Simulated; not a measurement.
# Formation energy and levels of the hydrogen interstitial H_i (bond centre, by O) in BaTiO3 (R3m)

Charge states of H_i (bond centre, by O) in BaTiO3 (R3m), set against the band edges. Model: a cell of 40 host atoms with 1 H put in.

Program: an electronic-structure code. Level of theory: place-levels on LDA runs: charge-transition levels and formation energies with image-charge correction and potential alignment at the atomic sites; PAW set soft_1. Results are calculated unless marked as measured.

## Step 1: Set-up

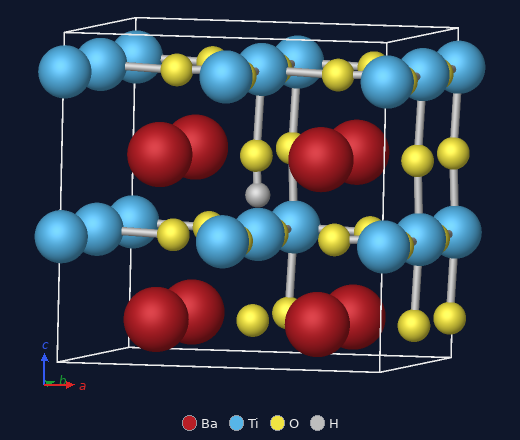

The starting structure, seen slightly off an axis (barium red, titanium blue, oxygen yellow, hydrogen light grey). Bonds to atoms that aren't drawn are left out. Some periodic images of atoms are drawn too.

The cell holds 41 atoms: 8 Ba, 8 Ti, 24 O and 1 H. Cell: a = 7.891 Å, b = 7.891 Å, c = 7.891 Å, α = 89.9°, β = 89.9°, γ = 89.9°. It derives from BaTiO3 (space group R3m). Nearest the centre at fractional (0.751, 0.751, 0.373): H41 at 0.00 Å, Ti32 at 0.94 Å, O34 at 0.94 Å, O35 at 2.16 Å, O33 at 2.16 Å, O23 at 2.27 Å, O15 at 2.27 Å, Ba6 at 2.95 Å.

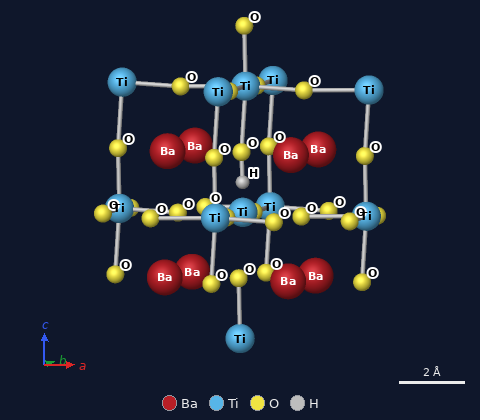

The atoms within 5 Å of the centre.

Structure file:

```xyz
41
Lattice="5.5763 3.2195 4.5610 -5.5763 3.2195 4.5610 0.0000 -6.4389 4.5610" Properties=species:S:1:pos:R:3 pbc="T T T"
Ba    0.0000    0.0000   -0.0072
Ti    0.0000    0.0000    3.4724
O    -1.3826    0.7982    4.4803
O     0.0000   -1.5964    4.4803
O     1.3826    0.7982    4.4803
Ba    0.0000   -3.2195    2.2733
Ti    0.0000   -3.2195    5.7529
O    -1.3826   -2.4212    6.7608
O     0.0000   -4.8159    6.7608
O     1.3826   -2.4212    6.7608
Ba   -2.7881    1.6097    2.2733
Ti   -2.7881    1.6097    5.7529
O    -4.1707    2.4080    6.7608
O    -2.7881    0.0133    6.7608
O    -1.4056    2.4080    6.7608
Ba   -2.7881   -1.6097    4.5538
Ti   -2.7881   -1.6097    8.0334
O    -4.1707   -0.8115    9.0413
O    -2.7881   -3.2062    9.0413
O    -1.4056   -0.8115    9.0413
Ba    2.7881    1.6097    2.2733
Ti    2.7881    1.6097    5.7529
O     1.4056    2.4080    6.7608
O     2.7881    0.0133    6.7608
O     4.1707    2.4080    6.7608
Ba    2.7881   -1.6097    4.5538
Ti    2.7881   -1.6097    8.0334
O     1.4056   -0.8115    9.0413
O     2.7881   -3.2062    9.0413
O     4.1707   -0.8115    9.0413
Ba    0.0000    3.2195    4.5538
Ti    0.0000    3.2195    8.0334
O    -1.3826    4.0177    9.0413
O     0.0000    1.6230    9.0413
O     1.3826    4.0177    9.0413
Ba    0.0000    0.0000    6.8343
Ti    0.0000    0.0000   10.3139
O    -1.3826    0.7982   11.3218
O     0.0000   -1.5964   11.3218
O     1.3826    0.7982   11.3218
H     0.0000    2.4295    8.5492
```

Screening for the image-charge correction: ε∞ = (6.34, 6.34, 6.04), ε0 = (86.50, 86.50, 48.10), computed on the host (DFPT, PBEsol, on the LDA cell), and a cell off the functional's own equilibrium shifts the ionic part.

The cell's shortest repeat is 7.9 Å.

## Step 2: The runs of each charge state

Levels follow from differences of total energies between charge states, each relaxed by itself.

Random displacements of about 0.03 Å break the site symmetry at the start, so that the relaxation can reach a distorted minimum if there is one. Forces are taken at one point at (¼, ¼, ¼). The cell holds 1 electron more than the neutral one, with a uniform background that keeps it neutral on the whole.

The sampling was tested on the host first: at the k-points planned (1x1x1 shifted 0.25 0.25 0.25) its energy lies -0.004 eV an atom from the dense-mesh value, under the bound of 0.02 eV set for this test; that bounds the host's error, not the defect's.

One state's input; the others differ in charge, spin, start and seed, and in occupations where the table says so.

File qm1.relax/input.yaml:

```yaml
crystal:
  lattice:
    - [2.78814502, 1.60973626, 2.28049556]
    - [-2.78814502, 1.60973626, 2.28049556]
    - [0.0, -3.21947257, 2.28049553]
  atoms:
    - { symbol: Ba, position: [-0.00105269, -0.00105269, -0.00105269] }
    - { symbol: Ti, position: [0.50755083, 0.50755083, 0.50755083] }
    - { symbol: O, position: [0.48957682, 0.98544922, 0.48957682] }
    - { symbol: O, position: [0.48957682, 0.48957682, 0.98544922] }
    - { symbol: O, position: [0.98544922, 0.48957682, 0.48957682] }
  supercell: [2, 2, 2]
  defects:
    - { interstitial: { symbol: H, position: [0.750572, 0.750572, 0.373264] } }
total_charge: -1
basis:
  ecutwfc: 420
  xc_grid: 2
hamiltonian:
  xc: lda
  pseudopotentials: { kind: paw, paw: { folder: soft_1 }, xc_functional: pbe }
kpoints:
  mp_grid: { grid: [1, 1, 1], shift: [0.25, 0.25, 0.25] }
scf:
  occupations: { method: fixed }
  max_iter: 100
output:
  forces: true
  charged_corrections: { epsilon: [6.34, 6.34, 6.04], static_epsilon: [86.5, 86.5, 48.1] }
relax:
  f_tol: 0.02
  max_steps: 80
  random_displacement: { amplitude: 0.03, seed: 683 }
checkpoint:
  write: "../qm1.relax.run"
  compress: false
  write_wavefunctions: true
  write_every: 100000
```

Started as:

```bash
> dft run input.yaml --threads 4 --pin off --max-ram 15073MiB --backend cpu --events-out ev --progress --plain --runs-dir out
```

Defect states can disperse in a cell of this size, so the energy is taken again at a 3×3×3 Γ-centred mesh, on the relaxed structure.

The run of this state that the levels use, under LDA:

File qm1.s4/input.yaml:

```yaml
crystal:
  checkpoint: "../qm1.relax.run"
  host: checkpoint
total_charge: -1
basis:
  ecutwfc: 420
  xc_grid: 2
hamiltonian:
  xc: lda
  pseudopotentials: { kind: paw, paw: { folder: soft_1 }, xc_functional: pbe }
kpoints:
  mp_grid: { grid: [3, 3, 3] }
scf:
  occupations: { method: fermi_dirac, width: 0.01 }
  max_iter: 100
output:
  forces: true
  eigenvalues: true
  charged_corrections:
    epsilon: [6.34, 6.34, 6.04]
    static_epsilon: [86.5, 86.5, 48.1]
    defect_position: [0.750572, 0.750572, 0.373264]
checkpoint:
  write: "../qm1.s4.run"
  compress: false
  write_wavefunctions: false
  write_every: 100000
```

Relaxations under LDA at one point at (¼, ¼, ¼); times on 4 threads of Arm Neoverse V1, shared host:

```tsv
charge	moment (μB)	occupations	outcome	steps	largest displacement against the far atoms (Å)	time
−1	0	fixed	converged	18	1.11	1.8 min
0	1	fixed	converged	18	1.12	3.9 min
+1	0	fixed	converged	14	1.13	71 s
−1	2	fixed	converged	14	1.17	2.8 min
```

Single points under LDA at a 3×3×3 Γ-centred mesh; times on 4 threads of Arm Neoverse V1, shared host:

```tsv
charge	moment (μB)	occupations	outcome	time
−1	0	fermi-dirac	converged	1.8 min
0	1	fermi-dirac	converged	5.7 min
+1	0	fermi-dirac	converged	87 s
−1	2	fermi-dirac	converged	5.9 min
```

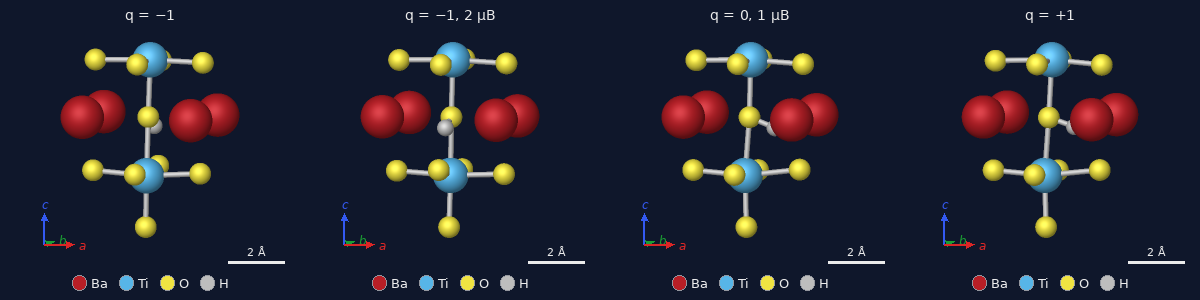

The structures near the centre after relaxation with LDA, by charge.

Distances (Å) from H41 to the nearest atoms after relaxation with LDA:

```tsv
charge	moment (μB)	1.	2.	3.	4.	5.	6.
−1	0	O 1.00	O 1.77	Ti 2.04	Ba 2.38	Ba 2.38	O 2.51
−1	2	O 1.00	O 1.75	Ti 2.04	Ba 2.37	Ba 2.37	O 2.51
0	1	O 1.00	O 1.74	Ti 2.04	Ba 2.37	Ba 2.38	O 2.52
+1	0	O 0.99	O 1.80	Ti 2.08	Ba 2.36	Ba 2.39	O 2.45
```

## Step 3: Levels against the band edges, LDA, k-mesh 2x2x2 Gamma

The energy is taken again at a 2×2×2 Γ-centred mesh, on the same structure.

qm1.s2/input.yaml, as its differences from qm1.s4/input.yaml of step 2:

```diff
@@ -11,3 +11,3 @@
 kpoints:
-  mp_grid: { grid: [3, 3, 3] }
+  mp_grid: { grid: [2, 2, 2] }
 scf:
@@ -23,3 +23,3 @@
 checkpoint:
-  write: "../qm1.s4.run"
+  write: "../qm1.s2.run"
   compress: false
```

Run time: 31 s. Hardware: 4 threads of Arm Neoverse V1, shared host; peak memory 2.4 GiB.

File levels.s2.yaml:

```yaml
host:
  run: host.s2.run
states: [qm1.s2.run, q0_M1.s2.run, qp1.s2.run, qm1_M2.s2.run]
geometry_from:
  qm1.s2.run: qm1.relax.run
  q0_M1.s2.run: q0_M1.relax.run
  qp1.s2.run: qp1.relax.run
  qm1_M2.s2.run: qm1_M2.relax.run
  host.s2.run: host.relax.run
chemical_potentials:
  H:
    energy: -15.478537
    dataset: "<sha256 of the dataset>"
```

Started as:

```bash
> dft place-levels levels.s2.yaml -- --threads 4 --pin off --max-ram 15073MiB
```

Numbers of over 12 decimals in the logs are rounded to 6 here.

The log of the run:

```text
(+1/0) 2.095 eV above the valence edge, 0.108 eV under the conduction edge; not on the lower envelope
(0/-1) 2.015 eV above the valence edge, 0.187 eV under the conduction edge; not on the lower envelope
(+1/-1) 2.055 eV above the valence edge, 0.148 eV under the conduction edge: charges between them are lowest nowhere
formation energy of charge +1: -1.361 eV with the Fermi level at the valence edge
formation energy of charge 0: +0.734 eV with the Fermi level at the valence edge
formation energy of charge -1: +2.749 eV with the Fermi level at the valence edge
  edges by lda, gap 2.203 eV; the host is sampled to repeats of 15.78 Å
[... the lines on each state left out ...]
```

Elapsed: 0.23 s, on 4 threads.

Under LDA the gap is 2.20 eV, (+1/0) 2.09, (0/−1) 2.02 eV; the steps are inverted, so the lowest state changes at (+1/−1) 2.05 eV.

## Step 4: Placing the levels, LDA, k-mesh 3x3x3 Gamma

A charged cell interacts with its images and the background, and its potential has another zero than the host's. place-levels removes the first by a point-charge model, screened by the static dielectric constant since the ions have relaxed around the charge, and the second by comparing potentials at atoms far from the defect.

The host is a run of the defect-free crystal in the same cutoffs, grids and k-points, so that basis and sampling errors cancel in part in the differences. The host is run in a cell of 5 atoms on a matching mesh. Its band edges are searched through the zone by a band path, so the gap is smaller than, or equal to, that on the mesh. Chemical potentials are energies per atom of H (H2 molecule), run with the same functional and cutoff.

File levels.s4.yaml:

```yaml
host:
  run: host.s4.run
states: [qm1.s4.run, q0_M1.s4.run, qp1.s4.run, qm1_M2.s4.run]
geometry_from:
  qm1.s4.run: qm1.relax.run
  q0_M1.s4.run: q0_M1.relax.run
  qp1.s4.run: qp1.relax.run
  qm1_M2.s4.run: qm1_M2.relax.run
  host.s4.run: host.relax.run
chemical_potentials:
  H:
    energy: -15.478537
    dataset: "<sha256 of the dataset>"
```

Started as:

```bash
> dft place-levels levels.s4.yaml -- --threads 4 --pin off --max-ram 15073MiB
```

The log of the run:

```text
[... repeated set-up lines and file paths are left out, and long positions are rounded to six places ...]
[...]
formation energy of charge +1: -1.367 eV with the Fermi level at the valence edge
formation energy of charge 0: +0.833 eV with the Fermi level at the valence edge
formation energy of charge -1: +3.032 eV with the Fermi level at the valence edge
  edges by lda, gap 2.206 eV; the host is sampled to repeats of 23.67 Å
  the defect's cells are sampled to repeats of 23.67 Å, like sampling
  charge +1: -79264.4454 eV with its correction of +0.089 eV, at epsilon [86.5, 86.5, 48.1], aligned at sites: +0.0528 eV, mean over 24 atomic sites at or beyond 3.95 Å from the defect at [0.7506, 0.7506, 0.3733], with +0.007047 for the charge's moments and [...]
  charge 0: +0.000 eV for its dipole among its images, +0.000 omitted
  states[1] (q0_M1.s4.run): levels filled in part (TS 0.002 eV): its energy is of no whole electron's
  charge -1: -79239.0931 eV with its correction of -0.206 eV, at epsilon [86.5, 86.5, 48.1], aligned at sites: +0.2424 eV, mean over 24 atomic sites at or beyond 3.95 Å from the defect at [0.7506, 0.7506, 0.3733], with +0.000000 for the charge's moments and [...]
  states[0] (qm1.s4.run): levels filled in part (TS 0.007 eV): its energy is of no whole electron's
  charge -1: states[3] (qm1_M2.s4.run) stands 0.227 eV higher, with a moment of 2.00 μB against 0.00
  states[3] (qm1_M2.s4.run): levels filled in part (TS 0.004 eV): its energy is of no whole electron's
  of states[2] (qp1.s4.run): how wide its charge is, is not read beside other atoms or cores, and a band state would take no correction. [...]
  of states[1] (q0_M1.s4.run): its sublattices stand up to 0.0522 Å off the host's, which by the two runs' forces adds about -0.05 eV to its energy against the host's, and moves the band edges: relax the crystal first, and build the cells on it; [...]
  of states[0] (qm1.s4.run): how wide its charge is, is not read beside other atoms or cores, and a band state would take no correction. [...]
  of states[3] (qm1_M2.s4.run): how wide its charge is, is not read beside other atoms or cores, and a band state would take no correction. [...]
```

Wall time 0.26 s (4 threads).

Under LDA the gap is 2.21 eV, (+1/0) 2.20, (0/−1) 2.20 eV; the steps are inverted, so the lowest state changes at (+1/−1) 2.20 eV; the stage before (LDA, at other k-points) gave a gap of 2.20 eV and levels within 0.18 eV of these.

Levels between the charges placed, in eV above the valence top:

```tsv
	gap (eV)	(+1/0)	(0/−1)
LDA	2.21	2.20	2.20
```

Corrections by state:

```tsv
charge	moment (μB)	image terms and alignment (eV)	band filling (eV)	ε used	over the lowest of its charge, as the program ranks them, band filling apart (eV)
+1	0.0	0.089	-	principal values (48.10, 86.50, 86.50)	0.000
0	1.0	0.000	-	-	0.000
−1	0.0	-0.206	-	principal values (48.10, 86.50, 86.50)	0.000
−1	2.0	-0.203	-	principal values (48.10, 86.50, 86.50)	0.227
```

From the program's caveats on the states, each cut to its opening words:

- charge +1, −1, −1 (2 μB): how wide its charge is, is not read beside other atoms or cores, and a band state would take no correction
- charge +1: its displacements don't fall off away from the defect: farther atoms stand 0.048 Å off the host's places
- charge 0 (1 μB): its sublattices stand up to 0.0522 Å off the host's, which by the two runs' forces adds about -0.05 eV to its energy against the host's, and moves the band [...]
- charge 0 (1 μB): its displacements don't fall off away from the defect: farther atoms stand 0.058 Å off the host's places
- charge 0 (1 μB): its moments are held at its close (magnetization.spin_locking), by a field of 0.178 eV a Bohr magneton, and its energy and levels are of the state that this [...]
- charge −1: the host's ions (past the first shell or, of a walk that freed a part, those that it held) aren't shown at rest: they stand up to 0.139 Å off their sites, 0.74 [...]
- charge −1: its sublattices stand up to 0.0958 Å off the host's, which by the two runs' forces adds about -0.03 eV to its energy against the host's, and moves the band [...]
- charge −1: its displacements don't fall off away from the defect: farther atoms stand 0.084 Å off the host's places
- charge −1 (2 μB): its sublattices stand up to 0.0996 Å off the host's, which by the two runs' forces adds about -0.03 eV to its energy against the host's, and moves the band [...]
- charge −1 (2 μB): its displacements don't fall off away from the defect: farther atoms stand 0.102 Å off the host's places
- charge −1 (2 μB): it set out from the moments of a save, which an earlier run chose
- charge −1 (2 μB): its moments are held at its close (magnetization.spin_locking), by a field of 0.216 eV a Bohr magneton, and its energy and levels are of the state that this [...]

Chemical potentials of the elements' reference phases, run alike. Formation energies (elemental references), with the Fermi level at the valence top and at the conduction bottom (gap 2.21 eV):

```tsv
charge	at valence top (eV)	at conduction bottom (eV)	correction included (eV)
+1	-1.37	0.84	0.09
0	0.83	0.83	0.00
−1	3.03	0.83	-0.21
```

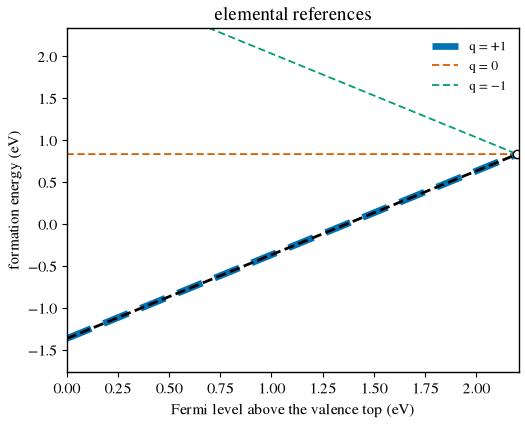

Formation energy against Fermi level; the thick line follows the lowest charge state and circles mark the transition levels.

## Step 5: The ladder

Levels between neighbouring charges, in eV above each run's own valence top:

```tsv
	gap (eV)	(+1/0)	(0/−1)	CPU time a state at this stage (restarts are quicker than cold starts)
k-mesh 2x2x2 Gamma	2.20	2.09	2.02	3.8 min
k-mesh 3x3x3 Gamma	2.21	2.20	2.20	14 min
```

Cost of the single points in the series (mean over the states), on Arm Neoverse V1, shared host:

```tsv
setting	threads	wall time	peak memory (GiB)	SCF cycles	plane waves
k-mesh 2x2x2 Gamma	4	58 s	2.9	14	9651
k-mesh 3x3x3 Gamma	4	3.7 min	3.4	14	9651
```

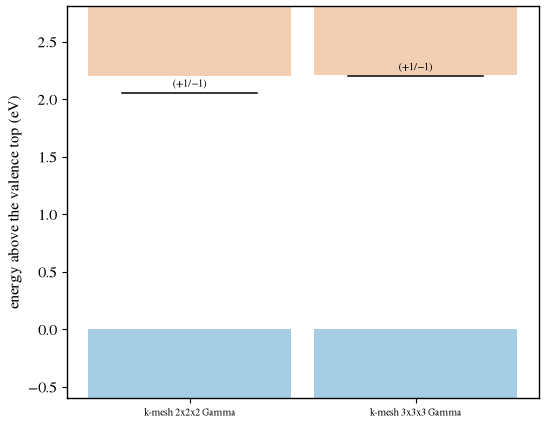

Levels between stable charges at each rung, each against its own band edges (shaded).

## Step 6: Outcome

```json
{"gap of the host": "2.21 eV (LDA)", "level (plus 1/0)": "2.20 eV above the valence top, not a change between lowest states", "level (0/minus 1)": "2.20 eV above the valence top, not a change between lowest states", "lowest of the charges placed, just above the valence top (0.02 eV)": "+1", "lowest of the charges placed, just below the conduction bottom (0.02 eV)": "+1", "lowest formation energy at mid-gap of the charges run, elemental references": "-0.26 eV"}
```

**Reading.** Of the charges placed (−1, 0 and +1), +1 is the lowest from 0.02 eV above the valence top to 0.02 eV below the conduction bottom, a gap of 2.21 eV. (+1/0) and (0/−1) lie 0.01 and 0.01 eV from a band edge, less than the doubt on such levels. Charges above +1 were not placed, so these runs say nothing of levels that involve them. States placed: +1 at 0 μB; 0 at 1 μB; −1 at 0 μB and 2 μB. Other spin states or structures, where not listed, weren't placed. Against the last setting (k-mesh 3x3x3 Gamma) the levels differ by up to 0.18 eV at k-mesh 2x2x2 Gamma; coarse members of the series are not the defect's levels. At charge −1, 0 and +1 the atom put in ends up to 1.1 Å from its starting place, so the name tells the start alone and the levels can join different sites. H is taken at its element; compounds, which aren't counted here, bound the chemical potentials and would shift these formation energies. Levels were also placed, and are left out here, under LDA at 1x1x1 shifted 0.25 0.25 0.25, since far atoms of a state that is lowest there stand 0.10 Å off the host's places, over the bound of 0.1 Å used here; LDA at 1x1x1 Gamma-centred, since far atoms of a state that is lowest there stand 0.10 Å off the host's places, over the bound of 0.1 Å used here; LDA at 1x1x1 shifted 0.5 0.5 0.5, since far atoms of a state that is lowest there stand 0.10 Å off the host's places, over the bound of 0.1 Å used here; and under 1 more. What this leaves open: the images are only 7.9 Å apart; the static dielectric constant is over ten times the electronic one, which points to a soft mode and may be far too large; LDA makes the gap too small and tends to spread out bound carriers; where a gas molecule sets a chemical potential or the host's formation energy, its binding is uncorrected; spin–orbit coupling, which can matter with heavy atoms, is left out; force components of up to 0.16 eV/Å remain in a run at the final settings.

[Logs are printed without paths, hosts, clocks, repeated set-up lines and the standing remarks that a program may print on its own settings, such as how far it seeks lower states.]

[Hosts, paths, dates, database ids (printed as entryN), source tags and the programs' standing remarks are cut or masked in the printed files.]

[Where a table of states has a column of steps, it counts the stored structures, which are thinned; the runs took as many ionic steps or more.]

[A defect's name tells the site on which it was built; relaxed atoms can leave that site.]

[For some hosts the program warned that the k-mesh of the response run may be too coarse for force constants and the static dielectric constant; such warnings are not shown here.]
